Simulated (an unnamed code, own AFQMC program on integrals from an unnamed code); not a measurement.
# The sulfur atom (triplet): quantum Monte Carlo beside coupled cluster, cc-pVQZ, part 2 of 2

unnamed code, Gaussian basis, and an in-house AFQMC program on its integrals; all values are calculated; cc-pVQZ, frozen cores.

## Step 9: CCSDT(Q) on UHF

in.yaml reads:

```yaml
crystal:
  periodic: [false, false, false]
  atoms:
    - {symbol: S, position_ang: [0.000000, 0.000000, 0.000000]}
basis:
  gaussian: {orbitals: cc-pVQZ}
magnetization: {spin_polarized: true, initial_magnetization: 2}
correlation: {method: ccsdt_q, electrons: outside_noble_gas}
```

On the command line:

```bash
> dft run in.yaml --threads 1 --pin off --events-out ev --progress --plain --max-ram 16896MiB --backend cuda --devices 0, --max-vram 18GiB
```

Standard output, shortened:

```text
Functional definition: HF
  name "HF"
  cite "Fock, Z. Phys. 61, 126 (1930) doi:10.1007/BF01340294"
  parent pbe
[...]
563 factors; integrals over basis functions are off by at most 3.7e-8 eV
[...]
mean field -10816.86838446 eV, -397.5125811921 hartree, gradient 1.3e-6 eV, S^2 2.012888; 4 other end points of the search recorded, 0 dependent functions left out
5 core orbitals not correlated: weight in the atoms' cores, before any rotation towards them, 1.000 or more for the frozen orbitals, at most 0.000 for the correlated occupied ones
reference -10816.86838446 eV, -397.5125811921 hartree; 4, 2 occupied and 50, 52 virtual orbitals, 563 factors
second order -3.46344656 eV of doubles, -0.00000000 eV of singles
cycle   1  -3.89993319 eV  change   -4.4e-1 eV  update   5.4e-2
[...]
cycle  12  -4.22710298 eV  change   -4.5e-8 eV  update   2.2e-7
perturbative correction -0.00490029 eV, -0.0001800824 hartree
Total energy: -10821.10038773 eV, -397.6681044439 hartree
```

Wall time 4 s (1 × NVIDIA H100 80GB HBM3 with 1 thread of AMD EPYC 7R13 (Zen 3), shared host); peak host memory 1.6 GiB.

From the report: ⟨S²⟩ of the determinant 2.013 (pure triplet: 2.00); correlation -4.2320 eV; T1 0.010; largest double amplitude 0.06.

## Step 10: Phaseless AFQMC, CISD trial on UHF

It reads the integrals that the CCSD(T) run on this determinant wrote.

On the command line:

```bash
> afqmc ham --method phaseless --trial cisd --walkers 4000 --populations 20 --least-time 60 --time-step 0.005 --steps-per-block 50 --equilibration-blocks 28 --max-blocks 4000 --target-error 9e-05 --factor-cut 1e-05 --start spin_pure --seed 5800 --release-times 0.24,0.5,1,1.5 --release-step 0.02 --release-every 3 --taylor-order 6
```

Standard output:

```text
orbitals 54  electrons 4 2  factors 353 of 354
reference energy -397.51258118 Eh
CCSD correlation -0.14879246 Eh in 9 cycles, weight of the determinant in the CISD state 0.9298
energy of the start -397.661191 Eh
 block  time / (1/Eh)  mean weight  energy / Eh
     1     0.250  0.9997  -397.661327
     2     0.500  1.0000  -397.662876
     3     0.750  0.9999  -397.664242
     4     1.000  0.9999  -397.665483
     5     1.250  0.9999  -397.666280
     6     1.500  1.0000  -397.666923
     7     1.750  1.0000  -397.666843
     8     2.000  1.0001  -397.667184
     9     2.250  0.9999  -397.667349
    10     2.500  0.9999  -397.667574
    11     2.750  0.9999  -397.667578
    12     3.000  1.0002  -397.667505
    13     3.250  0.9997  -397.667726
    14     3.500  0.9998  -397.667942
    15     3.750  0.9998  -397.668225
    16     4.000  0.9998  -397.668123
    17     4.250  1.0003  -397.667884
    18     4.500  1.0000  -397.667952
    19     4.750  0.9998  -397.668103
    20     5.000  0.9998  -397.667857
    21     5.250  1.0000  -397.667908
    22     5.500  0.9998  -397.667671
    23     5.750  1.0001  -397.667536
    24     6.000  0.9999  -397.667633
    25     6.250  1.0002  -397.667443
    26     6.500  0.9999  -397.667816
    27     6.750  0.9999  -397.667819
    28     7.000  0.9999  -397.667935
    29     7.250  1.0000  -397.668032
    30     7.500  1.0000  -397.668144
    31     7.750  0.9999  -397.668034
    32     8.000  0.9999  -397.667919
    33     8.250  0.9999  -397.667761
    34     8.500  0.9998  -397.667709
    35     8.750  1.0000  -397.667849
    36     9.000  1.0000  -397.667498
    37     9.250  0.9999  -397.667254
    38     9.500  0.9999  -397.667496
    39     9.750  0.9995  -397.667428
    40    10.000  1.0002  -397.667484
    41    10.250  1.0000  -397.667309
    42    10.500  1.0002  -397.667578
    43    10.750  0.9999  -397.667466
    44    11.000  1.0000  -397.667589
    45    11.250  0.9999  -397.667676
    46    11.500  0.9997  -397.667759
    47    11.750  1.0002  -397.667660
    48    12.000  0.9998  -397.668007
    49    12.250  0.9999  -397.667623
    50    12.500  0.9999  -397.667676
    51    12.750  0.9996  -397.667696
    52    13.000  0.9998  -397.667937
    53    13.250  0.9998  -397.667776
    54    13.500  1.0001  -397.667899
    55    13.750  1.0001  -397.667823
    56    14.000  1.0001  -397.668012
    57    14.250  1.0001  -397.667833
    58    14.500  0.9999  -397.667858
    59    14.750  0.9999  -397.667797
    60    15.000  0.9996  -397.665214
    61    15.250  1.0000  -397.667853
    62    15.500  1.0000  -397.667911
    63    15.750  0.9998  -397.667774
    64    16.000  0.9996  -397.667861
    65    16.250  1.0003  -397.667723
    66    16.500  1.0001  -397.667705
    67    16.750  1.0001  -397.667790
    68    17.000  1.0002  -397.667760
    69    17.250  1.0004  -397.667943
    70    17.500  1.0003  -397.667967
    71    17.750  0.9999  -397.667845
    72    18.000  1.0001  -397.667941
    73    18.250  1.0002  -397.667920
    74    18.500  1.0004  -397.667961
    75    18.750  1.0000  -397.667707
    76    19.000  0.9999  -397.667718
    77    19.250  1.0000  -397.667896
    78    19.500  1.0000  -397.667674
error from the spread of 20 populations
released: time / (1/Eh)  energy / Eh  error  mean overlap
  0.24  -397.667979  0.000068  0.9981
  0.50  -397.667967  0.000053  0.9976
  1.00  -397.668066  0.000049  0.9946
  1.50  -397.668111  0.000041  0.9904
energy -397.667715 +/- 0.000071 Eh
```

Hardware: 1 × NVIDIA H100 80GB HBM3 with 2 threads of AMD EPYC 7R13 (Zen 3), shared host.

Energy -10821.0898 ± 0.0019 eV. Caveats: constraint bias not in the error.

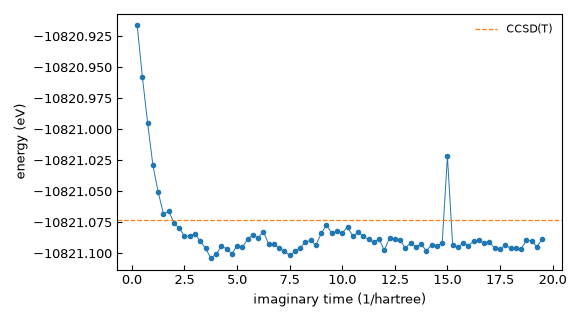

Block energies along the walk.

## Step 11: Phaseless AFQMC, single-determinant trial on UHF

It reads the integrals that the CCSD(T) run on this determinant wrote.

On the command line:

```bash
> afqmc ham --method phaseless --trial hf --walkers 4000 --populations 20 --least-time 40 --time-step 0.005 --steps-per-block 20 --equilibration-blocks 112 --max-blocks 4000 --target-error 0.00045 --factor-cut 1e-05 --start spin_pure --seed 7221 --taylor-order 6
```

Standard output:

```text
orbitals 54  electrons 4 2  factors 353 of 354
reference energy -397.51258118 Eh
CCSD correlation -0.14879246 Eh in 9 cycles, weight of the determinant in the CISD state 0.9298
energy of the start -397.512729 Eh
 block  time / (1/Eh)  mean weight  energy / Eh
     1     0.100  1.0009  -397.547101
     2     0.200  1.0007  -397.571717
     3     0.300  1.0008  -397.588663
     4     0.400  1.0010  -397.603838
     5     0.500  1.0007  -397.614856
     6     0.600  1.0007  -397.623472
     7     0.700  1.0003  -397.630438
     8     0.800  1.0007  -397.636339
     9     0.900  1.0001  -397.642012
    10     1.000  1.0004  -397.646868
    17     1.700  1.0002  -397.660735
    25     2.500  0.9998  -397.668122
    33     3.300  0.9998  -397.667567
    41     4.100  1.0000  -397.670969
    49     4.900  1.0000  -397.667425
    57     5.700  1.0003  -397.669102
    65     6.500  0.9998  -397.667200
    73     7.300  1.0001  -397.664323
    81     8.100  0.9996  -397.663306
    89     8.900  1.0002  -397.667270
    97     9.700  1.0002  -397.669369
   105    10.500  0.9998  -397.663721
   113    11.300  1.0002  -397.666179
   121    12.100  1.0000  -397.666072
   129    12.900  1.0002  -397.664676
   137    13.700  0.9997  -397.665402
   145    14.500  0.9999  -397.665555
   153    15.300  1.0000  -397.659095
   161    16.100  1.0000  -397.663613
   169    16.900  1.0002  -397.663356
   177    17.700  0.9996  -397.664614
   185    18.500  0.9999  -397.665053
   193    19.300  0.9999  -397.665507
   201    20.100  1.0000  -397.664184
   209    20.900  0.9998  -397.667390
   217    21.700  1.0000  -397.662726
   225    22.500  0.9994  -397.666294
   233    23.300  1.0003  -397.660721
   241    24.100  0.9997  -397.664013
   249    24.900  1.0002  -397.662085
   257    25.700  0.9999  -397.664156
   265    26.500  1.0001  -397.662277
   273    27.300  0.9998  -397.662804
   281    28.100  0.9995  -397.665739
   289    28.900  0.9999  -397.663916
   297    29.700  1.0000  -397.661838
   305    30.500  1.0005  -397.663652
   313    31.300  1.0002  -397.663930
   321    32.100  1.0003  -397.659683
   329    32.900  1.0000  -397.660128
   337    33.700  1.0000  -397.660277
   345    34.500  1.0004  -397.662046
error from the spread of 20 populations
energy -397.663640 +/- 0.000465 Eh
```

Energy -10820.9789 ± 0.0126 eV. Caveats: constraint bias not in the error.

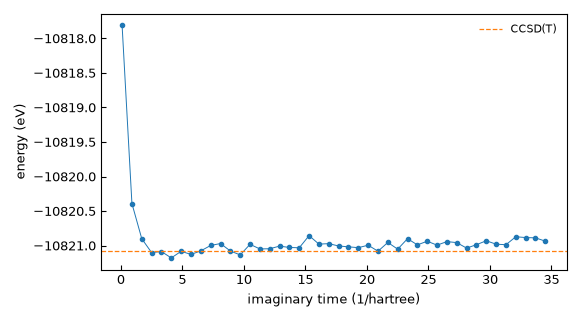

Block energies along the walk.

## Step 12: Free-projection AFQMC, CISD trial on UHF

It reads the integrals that the CCSD(T) run on this determinant wrote.

On the command line:

```bash
> afqmc ham --method free --trial cisd --walkers 4000 --time-step 0.03 --max-blocks 4000 --target-error 0.00018 --factor-cut 1e-05 --seed 7810 --times 0,0.3,0.6,1.2,1.8,2.4,3.6,4.8,6 --taylor-order 8
```

Standard output:

```text
orbitals 54  electrons 4 2  factors 353 of 354
reference energy -397.51258118 Eh
CCSD correlation -0.14879246 Eh in 9 cycles, weight of the determinant in the CISD state 0.9298
repeat  energy at the last time / Eh  error
    10  -397.668130  0.000135
    20  -397.668172  0.000114
    30  -397.668121  0.000079
time / (1/Eh)  energy / Eh  error  mean overlap
  0.00  -397.661390  0.000008  1.0759
  0.30  -397.665647  0.000016  1.0746
  0.60  -397.666944  0.000021  1.0767
  1.20  -397.667776  0.000025  1.0789
  1.80  -397.667974  0.000032  1.0791
  2.40  -397.668062  0.000034  1.0802
  3.60  -397.668121  0.000037  1.0789
  4.80  -397.668109  0.000066  1.0770
  6.00  -397.668121  0.000076  1.0797
energy -397.668121 +/- 0.000076 Eh
```

Energy -10821.1008 ± 0.0021 eV. Caveats: remainder of the start not in the error.

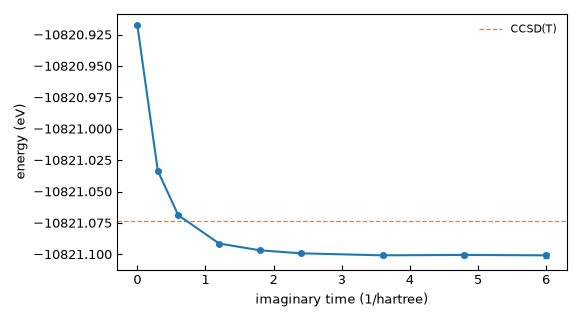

Energy against projection time, with error bars.

## Step 13: All levels side by side

On the UHF determinant, counted from CCSDT(Q) (a yardstick, not exact):

```csv
level,energy (eV),from CCSDT(Q) (kcal/mol),statistical error (kcal/mol)
HF,-10816.8684,+97.59,
MP2,-10820.3318,+17.72,
CCSD,-10820.9172,+4.22,
CCSD(T),-10821.0735,+0.62,
CCSDT(Q),-10821.1004,0.00,
"Phaseless AFQMC, CISD trial, step 0.005, 4000 walkers",-10821.0898,+0.24,0.04
"Phaseless AFQMC, single-determinant trial, step 0.005, 4000 walkers",-10820.9789,+2.80,0.29
"Free-projection AFQMC, CISD trial, step 0.03, 4000 walkers",-10821.1008,-0.01,0.05
```

The functionals' totals stand on their own zeros and serve differences with other points: PBE -10828.706 eV; r2SCAN -10832.676 eV; PBE0 -10829.682 eV; B3LYP -10833.999 eV; wB97M-V -10832.881 eV; B2PLYP -10830.240 eV.

## Step 14: Outcome

The summary covers parts 1 to 2.

```
                                                      quantity                  value
                                  CCSD(T) on UHF from CCSDT(Q)         +0.62 kcal/mol
              Phaseless AFQMC, CISD trial on UHF from CCSDT(Q)  +0.24 ± 0.04 kcal/mol
Phaseless AFQMC, single-determinant trial on UHF from CCSDT(Q)  +2.80 ± 0.29 kcal/mol
        Free-projection AFQMC, CISD trial on UHF from CCSDT(Q)  -0.01 ± 0.05 kcal/mol
```

In words: On UHF the phaseless walk with the CISD trial lies +0.24 kcal/mol from CCSDT(Q), 5 times its error bar. A single-determinant trial moves the result by +2.56 kcal/mol. Free projection has no constraint; at the last time it gives -0.01 ± 0.05 kcal/mol, and from a start that isn't spin pure other spins can mix in. Error bars are statistical and leave out the constraint, the time step and what remains of the start.
